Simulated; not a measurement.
# How the magnetic order of GaFe₃ melts

GaFe₃, cubic, space group Fm3̄m (No. 225), a = 5.783 Å. Classical Heisenberg spins (648 of them), simulated by Monte Carlo with exchange couplings computed with LDA.

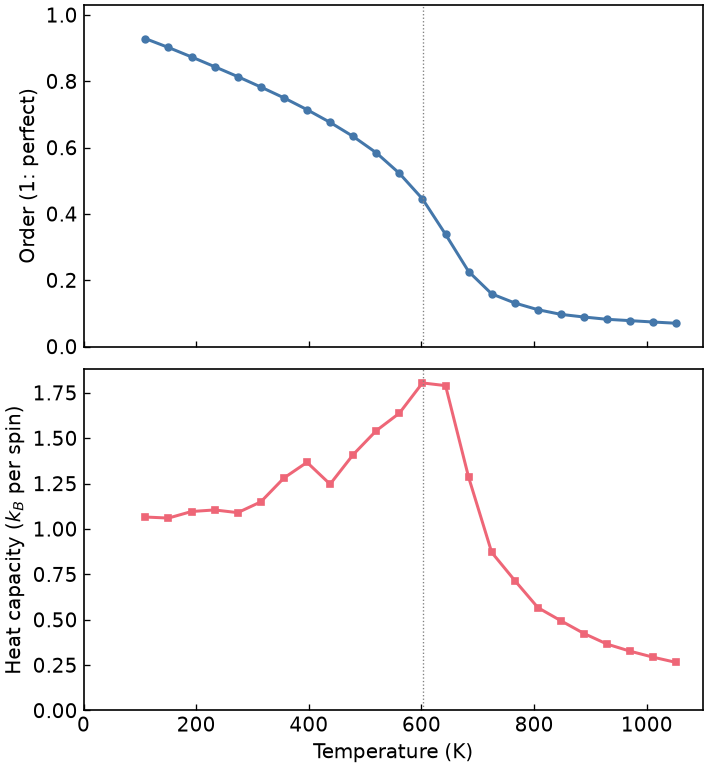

The heat capacity peaks near 603 K, where the ferromagnetic order breaks down; the grid of temperatures makes this uncertain by some 41 K. Mean-field theory with the same couplings puts the transition at 934 K, about 50 % higher, because it leaves out the fluctuations of neighbouring spins. Couplings and temperature belong to the order that was computed; the real material may order differently. Above the peak a little order remains because the simulated piece of crystal is finite, and the scatter of the points is statistical. Towards low temperature the heat capacity tends to one k_B per spin, not to zero: the spins are classical vectors.

The run says nothing on whether this crystal structure is the stable one.

Measured cost: 49 min on 2 threads of Arm Neoverse V1, shared host (SCF, exchange couplings and bands, from a saved state, LDA, spin-polarised, GaFe3, 4 atoms, k-mesh 14×14×14, cutoff 420 eV). The earlier runs whose files it reads are not counted.
